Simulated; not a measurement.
**In₁₅ReSe₁₆: geometry relaxation (part 1 of 3)**

- system: In₁₅ReSe₁₆ (defect cell, 32 atoms in the cell)
- method: DFT PBE, scalar-relativistic, plane waves, PAW, spin-polarised

The structure derives from an entry of the Crystallography Open Database. Figures and captions count atoms from 1; the log counts them from 0 in places.

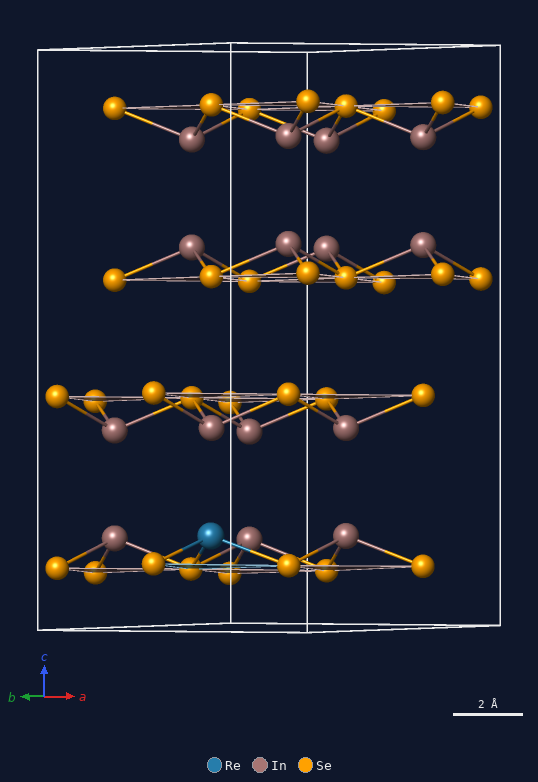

*The input geometry (polyhedral view of the cell of the calculation, seen at an oblique angle; polyhedra are completed across the faces of the cell). An atom can appear more than once, as a periodic image.*

## Results in brief

```csv
quantity,value
outcome,converged
electrons treated,466
free energy,−182353.6897 eV
Fermi energy,7.282 eV
net moment of the cell,1.77 μB
integrated absolute moment,1.85 μB
final volume,961.96 Å³
largest force (length of the vector) at the end,0.033 eV/Å
hardware,"4 threads of Intel Xeon (Granite Rapids), 32 GiB of memory available, shared host"
wall time,4.6 min (CPU time 18 min)
peak memory,5.5 GiB
```

## Remarks

Spin–orbit coupling is left out, which matters for Re.

## Input
```yaml
crystal:
  lattice:
    - [8.1, 0.0, 0.0]
    - [-4.05, 7.014806, 0.0]
    - [0.0, 0.0, 16.93]
  atoms:
    - { symbol: Re, position: [0.1671499841, 0.3368246529, 0.1550284032], spin: 0.5 }
    - { symbol: In, position: [0.166667, 0.833333, 0.157] }
    - { symbol: In, position: [0.666667, 0.333333, 0.157] }
    - { symbol: In, position: [0.666667, 0.833333, 0.157] }
    - { symbol: In, position: [0.333333, 0.166667, 0.657] }
    - { symbol: In, position: [0.333333, 0.666667, 0.657] }
    - { symbol: In, position: [0.833333, 0.166667, 0.657] }
    - { symbol: In, position: [0.833333, 0.666667, 0.657] }
    - { symbol: In, position: [0.1690980411, 0.335323229, 0.3411078258] }
    - { symbol: In, position: [0.166667, 0.833333, 0.343] }
    - { symbol: In, position: [0.666667, 0.333333, 0.343] }
    - { symbol: In, position: [0.666667, 0.833333, 0.343] }
    - { symbol: In, position: [0.333333, 0.166667, 0.843] }
    - { symbol: In, position: [0.333333, 0.666667, 0.843] }
    - { symbol: In, position: [0.833333, 0.166667, 0.843] }
    - { symbol: In, position: [0.833333, 0.666667, 0.843] }
    - { symbol: Se, position: [0.166667, 0.333333, 0.602] }
    - { symbol: Se, position: [0.166667, 0.833333, 0.602] }
    - { symbol: Se, position: [0.666667, 0.333333, 0.602] }
    - { symbol: Se, position: [0.666667, 0.833333, 0.602] }
    - { symbol: Se, position: [0.3342628119, 0.166677947, 0.1024756031], spin: 0.5 }
    - { symbol: Se, position: [0.3233876599, 0.6580441215, 0.1026746394], spin: 0.5 }
    - { symbol: Se, position: [0.8369785674, 0.1732239722, 0.1035244718], spin: 0.5 }
    - { symbol: Se, position: [0.833333, 0.666667, 0.102] }
    - { symbol: Se, position: [0.166667, 0.333333, 0.898] }
    - { symbol: Se, position: [0.166667, 0.833333, 0.898] }
    - { symbol: Se, position: [0.666667, 0.333333, 0.898] }
    - { symbol: Se, position: [0.666667, 0.833333, 0.898] }
    - { symbol: Se, position: [0.333333, 0.166667, 0.398] }
    - { symbol: Se, position: [0.333333, 0.666667, 0.398] }
    - { symbol: Se, position: [0.833333, 0.166667, 0.398] }
    - { symbol: Se, position: [0.833333, 0.666667, 0.398] }
magnetization:
  spin_polarized: true
basis:
  ecutwfc: 420
  fft_grid_basis: typed
kpoints:
  mp_grid: { grid: [3, 3, 1] }
hamiltonian:
  xc: pbe
  pseudopotentials: { kind: paw }
scf:
  occupations: { method: gaussian, width: 0.05 }
output:
  forces: true
  stress: false
  eigenvalues: false
  bader: false
  write_density: false
  volumetric_format: npy
  populations: true
relax:
  adjacent_minimum: "off"
  max_steps: 30
  f_tol: 0.05
```

Launch command:
```bash
dft run input.yaml --threads 4 --pin off --max-ram 10240MiB --backend cpu --events-out ev --progress --plain --runs-dir out
```

## Log
```
settings of this run that can trade accuracy for cost: output.eigenvalues: false. Do not mix this run's numbers with those of runs without the same settings; the input reference describes each key
Engine: dft, x86_64-unknown-linux-gnu
Pseudopotentials: kind: paw
Pseudopotential: Re, paw, valence charge 15, recommended cutoff 420 eV (normal), Re.paw
Pseudopotential: In, paw, valence charge 13, recommended cutoff 420 eV (normal), In.paw
Pseudopotential: Se, paw, valence charge 16, recommended cutoff 420 eV (normal), Se.paw
Functional definition: PBE
  parameter kappa = 0.804
  parameter beta = 0.06672455060314922
  exchange = pbe_x(kappa = kappa, mu = beta*pi^2/3)
  correlation = pbe_c(beta = beta)
Crystal: 32 atoms, lattice volume = 961.961 Å³
Basis set: ecut = 420 eV, 18855 PW (Γ), exchange–correlation on 120×120×240 points (8 copies of the dense FFT grid, shifted against one another)
Bands: 281, of which v1, the nominal top of the filled ones, is band 233 counted from 1 (232 counted from 0)
Symmetry: 1 space group operations
Space group: P1 (ITA 1), of the structure as read, at distance tolerance 9.9e-5 Å
Magnetic group: BNS 1.1 (UNI 1), of the structure as read, at distance tolerance 9.9e-5 Å
k-points: 5 of 9 (time reversal used)
Non-local potential: Re, projectors of the file, l = 0: 3, l = 1: 2, l = 2: 2, l = 3: 1
Non-local potential: In, projectors of the file, l = 0: 2, l = 1: 2, l = 2: 2, l = 3: 2
Non-local potential: Se, projectors of the file, l = 0: 2, l = 1: 2, l = 2: 3, l = 3: 1
PAW form: soft (Blöchl's): semilocal exchange-correlation on the pseudo side does not see the compensation charge
PAW one-centre angular grid: Re, 590 points (default); XC on 64 Gauss nodes
PAW one-centre angular grid: In, 590 points (default); XC on 64 Gauss nodes
PAW one-centre angular grid: Se, 590 points (default); XC on 64 Gauss nodes
Starting moments: Σ|m| = 2 μB on 4 of 32 sites
Initial wavefunctions: pseudopotential atomic-orbital guess
Functional: x = pbe(κ = 0.804, μ = 0.2195149727645171), c = pbe(β = 0.06672455060314922)
SCF iter   1: F=—  HF=-182359.686853 eV  |F-HF|=—  |Δ(HF+E_count)|=         —  Δρ=2.20e-2 (↑2.20e-2 ↓2.08e-2)  dr2=6.83e1  dr2_m=7.07e-2  M=1.282 μB ∫|m|=1.329 μB  β_m=0.30  ethr=3.10e-3  ⟨swp⟩=6.0  Hψ=9940  notcnv=0  defer=1
Mixer restart at iter 1: flushing history
preconditioner: auto → Kerker (q_TF=auto, 2.418 Å⁻¹)  [metal: Δε(μ)=0.012 eV  Ē_g=14.352 eV  σ=0.050 eV  W_gap=0.13  n_scr=234 (ndim 8)  ℏωp=20.7 eV  f_vac=0.071  D(μ)=8.06/eV (n_scr^D=36)]
spin=Collinear: Kerker preconditioning applied to the charge; magnetization (m = ρ↑ − ρ↓) channel mixes plain (no charge-response kernel on spin).
SCF iter   2: F=—  HF=-182354.747915 eV  |F-HF|=—  |Δ(HF+E_count)|=    4.94e0  Δρ=1.63e-2 (↑1.63e-2 ↓1.54e-2)  dr2=4.51e1  dr2_m=4.44e-2  M=1.261 μB ∫|m|=1.292 μB  β_m=0.65  ethr=3.10e-3  ⟨swp⟩=2.0  Hψ=3307  notcnv=0  defer=398
SCF iter   3: F=—  HF=-182346.813864 eV  |F-HF|=—  |Δ(HF+E_count)|=    7.93e0  Δρ=4.15e-3 (↑3.98e-3 ↓4.15e-3)  dr2=5.30e0  dr2_m=4.52e-3  M=1.123 μB ∫|m|=1.180 μB  β_m=0.70  ethr=3.10e-3  ⟨swp⟩=3.0  Hψ=5181  notcnv=0  defer=398
SCF iter   4: F=—  HF=-182346.339771 eV  |F-HF|=—  |Δ(HF+E_count)|=   4.74e-1  Δρ=2.98e-3 (↑2.78e-3 ↓2.98e-3)  dr2=1.90e0  dr2_m=4.10e-3  M=1.219 μB ∫|m|=1.306 μB  β_m=0.81  ethr=1.14e-3  ⟨swp⟩=2.0  Hψ=3309  notcnv=0  defer=405
SCF iter   5: F=—  HF=-182346.115255 eV  |F-HF|=—  |Δ(HF+E_count)|=   2.25e-1  Δρ=1.67e-3 (↑1.59e-3 ↓1.67e-3)  dr2=6.50e-1  dr2_m=6.35e-3  M=1.513 μB ∫|m|=1.602 μB  β_m=0.91  ethr=4.07e-4  ⟨swp⟩=2.0  Hψ=3335  notcnv=0  defer=405
SCF iter   6: F=—  HF=-182346.147163 eV  |F-HF|=—  |Δ(HF+E_count)|=   3.19e-2  Δρ=1.60e-3 (↑1.60e-3 ↓1.09e-3)  dr2=2.57e-1  dr2_m=7.53e-3  M=1.962 μB ∫|m|=2.047 μB  β_m=0.95  ethr=1.39e-4  ⟨swp⟩=2.0  Hψ=3528  notcnv=0  defer=405
SCF iter   7: F=—  HF=-182346.205798 eV  |F-HF|=—  |Δ(HF+E_count)|=         —  Δρ=7.65e-4 (↑7.65e-4 ↓7.12e-4)  dr2=1.35e-1  dr2_m=2.50e-3  M=2.001 μB ∫|m|=2.196 μB  β_m=0.95  ethr=5.51e-5  ⟨swp⟩=2.5  Hψ=4931  notcnv=0  defer=417
SCF iter   8: F=—  HF=-182346.206716 eV  |F-HF|=—  |Δ(HF+E_count)|=   9.17e-4  Δρ=5.73e-4 (↑5.73e-4 ↓3.51e-4)  dr2=1.02e-1  dr2_m=7.35e-4  M=2.006 μB ∫|m|=2.236 μB  β_m=0.98  ethr=2.90e-5  ⟨swp⟩=2.0  Hψ=4321  notcnv=0  defer=417
SCF iter   9: F=—  HF=-182346.207899 eV  |F-HF|=—  |Δ(HF+E_count)|=   1.18e-3  Δρ=3.82e-4 (↑3.82e-4 ↓2.45e-4)  dr2=7.09e-2  dr2_m=2.60e-4  M=2.009 μB ∫|m|=2.248 μB  β_m=0.99  ethr=2.20e-5  ⟨swp⟩=2.0  Hψ=4406  notcnv=0  defer=417
SCF iter  10: F=—  HF=-182346.201494 eV  |F-HF|=—  |Δ(HF+E_count)|=   6.40e-3  Δρ=3.19e-4 (↑2.54e-4 ↓3.19e-4)  dr2=4.05e-2  dr2_m=3.03e-4  M=2.009 μB ∫|m|=2.249 μB  β_m=0.99  ethr=1.52e-5  ⟨swp⟩=2.3  Hψ=5141  notcnv=0  defer=412
SCF iter  11: F=—  HF=-182346.197199 eV  |F-HF|=—  |Δ(HF+E_count)|=   4.30e-3  Δρ=1.81e-4 (↑1.81e-4 ↓1.70e-4)  dr2=1.82e-2  dr2_m=4.79e-5  M=2.006 μB ∫|m|=2.230 μB  β_m=1.00  ethr=8.69e-6  ⟨swp⟩=2.6  Hψ=4547  notcnv=0  defer=409
SCF iter  12: F=—  HF=-182346.194475 eV  |F-HF|=—  |Δ(HF+E_count)|=   2.72e-3  Δρ=1.32e-4 (↑1.32e-4 ↓1.29e-4)  dr2=3.33e-3  dr2_m=1.93e-5  M=2.006 μB ∫|m|=2.230 μB  β_m=1.00  ethr=3.91e-6  ⟨swp⟩=2.0  Hψ=4591  notcnv=0  defer=409
SCF iter  13: F=—  HF=-182346.194743 eV  |F-HF|=—  |Δ(HF+E_count)|=   2.68e-4  Δρ=6.72e-5 (↑6.72e-5 ↓6.11e-5)  dr2=5.61e-4  dr2_m=3.03e-6  M=2.007 μB ∫|m|=2.229 μB  β_m=0.94  ethr=7.15e-7  ⟨swp⟩=2.5  Hψ=5379  notcnv=0  defer=403
SCF iter  14: F=—  HF=-182346.194827 eV  |F-HF|=—  |Δ(HF+E_count)|=   8.34e-5  Δρ=3.35e-5 (↑3.35e-5 ↓3.01e-5)  dr2=1.75e-4  dr2_m=7.93e-7  M=2.007 μB ∫|m|=2.227 μB  β_m=0.85  ethr=1.20e-7  ⟨swp⟩=2.0  Hψ=5175  notcnv=0  defer=403
SCF iter  15: F=—  HF=-182346.194838 eV  |F-HF|=—  |Δ(HF+E_count)|=   1.07e-5  Δρ=2.13e-5 (↑2.13e-5 ↓1.66e-5)  dr2=5.58e-5  dr2_m=1.05e-6  M=2.007 μB ∫|m|=2.227 μB  β_m=0.93  ethr=3.76e-8  ⟨swp⟩=2.0  Hψ=5132  notcnv=0  defer=403
SCF iter  16: F=-182346.194824 eV  HF=-182346.194850 eV  |F-HF|=2.63e-5  |Δ(HF+E_count)|=   1.28e-5  Δρ=1.06e-5 (↑1.06e-5 ↓9.52e-6)  dr2=3.58e-5  dr2_m=2.01e-7  M=2.007 μB ∫|m|=2.227 μB  ethr=1.20e-8  ⟨swp⟩=2.0  Hψ=7976  notcnv=0
SCF 1 converged in 16 iterations: F = -182346.194824 eV  dr2 = 3.58e-5
  greatest PAW one-centre occupation: 1.000 electrons in one spin orbital (limit 2), on the Se atom at site 21 (counted from 0), in its partial waves of l = 2
relax step   1: F+E_penalty+E_count = -182346.19482406 eV  Δ(F+E_penalty+E_count) = +0.000e0 eV  max|allowed force component| = 2.988e0 eV/Å  Δτ_max = 0.0000 Å  (16 SCF iters, dr2 threshold 6.25e-5 eV, accepted)
Initial density: handed on by an earlier stage of this run
Starting moments: Σ|m| = 2 μB on 4 of 32 sites; this step starts from the density that it was given
Initial wavefunctions: those handed on with the density
iter 1 solved again at ethr=5.73e-4 eV; its pass at ethr=3.10e-3 eV (dr2=2.67e0 eV) is discarded
SCF iter   1: F=—  HF=-182353.707420 eV  |F-HF|=—  |Δ(HF+E_count)|=         —  Δρ=8.39e-3 (↑8.39e-3 ↓8.09e-3)  dr2=2.66e0  dr2_m=1.10e-1  M=1.781 μB ∫|m|=1.941 μB  β_m=0.30  ethr=5.73e-4  ⟨swp⟩=1.0  Hψ=11780  notcnv=0  defer=178
preconditioner: auto → Resta (q_TF=auto, 2.418 Å⁻¹)  ε∞=3.3  [insulator: Δε(μ)=0.154 eV  Ē_g=13.614 eV  σ=0.050 eV  W_gap=0.97  n_scr=234 (ndim 8)  ℏωp=20.7 eV  f_vac=0.112  D(μ)=0.75/eV (n_scr^D=2)  ε∞_Penn≈3.3]
spin=Collinear: Resta preconditioning applied to the charge; magnetization (m = ρ↑ − ρ↓) channel mixes plain (no charge-response kernel on spin).
SCF iter   2: F=—  HF=-182353.237646 eV  |F-HF|=—  |Δ(HF+E_count)|=   4.70e-1  Δρ=5.16e-3 (↑5.16e-3 ↓5.00e-3)  dr2=6.38e-1  dr2_m=5.65e-2  M=1.786 μB ∫|m|=1.933 μB  β_m=0.46  ethr=5.71e-4  ⟨swp⟩=2.1  Hψ=3079  notcnv=0  defer=413
SCF iter   3: F=—  HF=-182353.108864 eV  |F-HF|=—  |Δ(HF+E_count)|=   1.29e-1  Δρ=1.58e-3 (↑1.49e-3 ↓1.58e-3)  dr2=4.43e-2  dr2_m=8.23e-3  M=1.782 μB ∫|m|=1.911 μB  β_m=0.65  ethr=1.37e-4  ⟨swp⟩=2.1  Hψ=4370  notcnv=0  defer=413
SCF iter   4: F=—  HF=-182353.118324 eV  |F-HF|=—  |Δ(HF+E_count)|=   9.46e-3  Δρ=4.56e-4 (↑3.47e-4 ↓4.56e-4)  dr2=1.83e-2  dr2_m=5.43e-4  M=1.774 μB ∫|m|=1.890 μB  β_m=0.64  ethr=9.51e-6  ⟨swp⟩=2.0  Hψ=4587  notcnv=0  defer=413
SCF iter   5: F=—  HF=-182353.118368 eV  |F-HF|=—  |Δ(HF+E_count)|=   4.34e-5  Δρ=2.12e-4 (↑1.86e-4 ↓2.12e-4)  dr2=5.06e-3  dr2_m=8.69e-5  M=1.771 μB ∫|m|=1.885 μB  β_m=0.65  ethr=3.92e-6  ⟨swp⟩=2.0  Hψ=3234  notcnv=0  defer=413
SCF iter   6: F=—  HF=-182353.118397 eV  |F-HF|=—  |Δ(HF+E_count)|=   2.95e-5  Δρ=9.32e-5 (↑8.34e-5 ↓9.32e-5)  dr2=2.76e-4  dr2_m=2.73e-5  M=1.770 μB ∫|m|=1.881 μB  β_m=0.68  ethr=1.09e-6  ⟨swp⟩=1.7  Hψ=3719  notcnv=0  defer=413
SCF iter   7: F=—  HF=-182353.118592 eV  |F-HF|=—  |Δ(HF+E_count)|=   1.94e-4  Δρ=4.31e-5 (↑4.31e-5 ↓4.16e-5)  dr2=1.38e-4  dr2_m=3.44e-6  M=1.770 μB ∫|m|=1.880 μB  β_m=0.84  ethr=5.92e-8  ⟨swp⟩=2.1  Hψ=5054  notcnv=0  defer=413
SCF iter   8: F=-182353.118620 eV  HF=-182353.118640 eV  |F-HF|=1.97e-5  |Δ(HF+E_count)|=   4.87e-5  Δρ=1.54e-5 (↑1.40e-5 ↓1.54e-5)  dr2=2.57e-5  dr2_m=2.10e-7  M=1.769 μB ∫|m|=1.879 μB  ethr=2.15e-8  ⟨swp⟩=2.0  Hψ=8143  notcnv=0
SCF 2 converged in 8 iterations: F = -182353.118620 eV  dr2 = 2.57e-5
relax step   2: F+E_penalty+E_count = -182353.11862049 eV  Δ(F+E_penalty+E_count) = -6.924e0 eV  max|allowed force component| = 1.504e0 eV/Å  Δτ_max = 0.1948 Å  (8 SCF iters, dr2 threshold 1.00e-4 eV, accepted)
SCF iter   1: F=—  HF=-182353.697859 eV  |F-HF|=—  |Δ(HF+E_count)|=         —  Δρ=3.68e-3 (↑3.68e-3 ↓3.31e-3)  dr2=3.72e-1  dr2_m=1.72e-2  M=1.768 μB ∫|m|=1.857 μB  β_m=0.30  ethr=1.30e-3  ⟨swp⟩=4.6  Hψ=6148  notcnv=0  defer=224
preconditioner: auto → Resta (q_TF=auto, 2.418 Å⁻¹)  ε∞=3.3  [insulator: Δε(μ)=0.101 eV  Ē_g=13.482 eV  σ=0.050 eV  W_gap=0.82  n_scr=234 (ndim 8)  ℏωp=20.7 eV  f_vac=0.098  D(μ)=2.65/eV (n_scr^D=2)  ε∞_Penn≈3.3]
spin=Collinear: Resta preconditioning applied to the charge; magnetization (m = ρ↑ − ρ↓) channel mixes plain (no charge-response kernel on spin).
SCF iter   2: F=—  HF=-182353.634319 eV  |F-HF|=—  |Δ(HF+E_count)|=   6.35e-2  Δρ=2.44e-3 (↑2.44e-3 ↓2.18e-3)  dr2=1.29e-1  dr2_m=8.75e-3  M=1.773 μB ∫|m|=1.862 μB  β_m=0.52  ethr=7.99e-5  ⟨swp⟩=2.0  Hψ=4125  notcnv=0  defer=413
SCF iter   3: F=—  HF=-182353.609437 eV  |F-HF|=—  |Δ(HF+E_count)|=   2.49e-2  Δρ=5.35e-4 (↑5.35e-4 ↓5.06e-4)  dr2=8.39e-3  dr2_m=6.35e-4  M=1.775 μB ∫|m|=1.863 μB  β_m=0.63  ethr=2.76e-5  ⟨swp⟩=2.0  Hψ=5027  notcnv=0  defer=413
SCF iter   4: F=—  HF=-182353.611184 eV  |F-HF|=—  |Δ(HF+E_count)|=   1.75e-3  Δρ=2.20e-4 (↑2.08e-4 ↓2.20e-4)  dr2=4.69e-3  dr2_m=8.61e-5  M=1.776 μB ∫|m|=1.864 μB  β_m=0.66  ethr=1.80e-6  ⟨swp⟩=2.0  Hψ=3637  notcnv=0  defer=413
SCF iter   5: F=—  HF=-182353.611352 eV  |F-HF|=—  |Δ(HF+E_count)|=   1.68e-4  Δρ=8.97e-5 (↑7.61e-5 ↓8.97e-5)  dr2=5.60e-4  dr2_m=1.55e-5  M=1.775 μB ∫|m|=1.862 μB  β_m=0.68  ethr=1.01e-6  ⟨swp⟩=2.0  Hψ=3132  notcnv=0  defer=413
SCF iter   6: F=—  HF=-182353.611396 eV  |F-HF|=—  |Δ(HF+E_count)|=   4.41e-5  Δρ=3.45e-5 (↑3.12e-5 ↓3.45e-5)  dr2=4.01e-5  dr2_m=4.26e-6  M=1.775 μB ∫|m|=1.862 μB  β_m=0.73  ethr=1.20e-7  ⟨swp⟩=2.0  Hψ=4790  notcnv=0  defer=413
SCF iter   7: F=-182353.611393 eV  HF=-182353.611436 eV  |F-HF|=4.31e-5  |Δ(HF+E_count)|=   3.94e-5  Δρ=2.39e-5 (↑2.26e-5 ↓2.39e-5)  dr2=5.70e-5  dr2_m=7.68e-7  M=1.775 μB ∫|m|=1.862 μB  ethr=8.61e-9  ⟨swp⟩=1.5  Hψ=7916  notcnv=0
SCF 3 converged in 7 iterations: F = -182353.611393 eV  dr2 = 5.70e-5
relax step   3: F+E_penalty+E_count = -182353.61139271 eV  Δ(F+E_penalty+E_count) = -4.928e-1 eV  max|allowed force component| = 6.832e-1 eV/Å  Δτ_max = 0.2000 Å  (7 SCF iters, dr2 threshold 1.00e-4 eV, accepted)
```
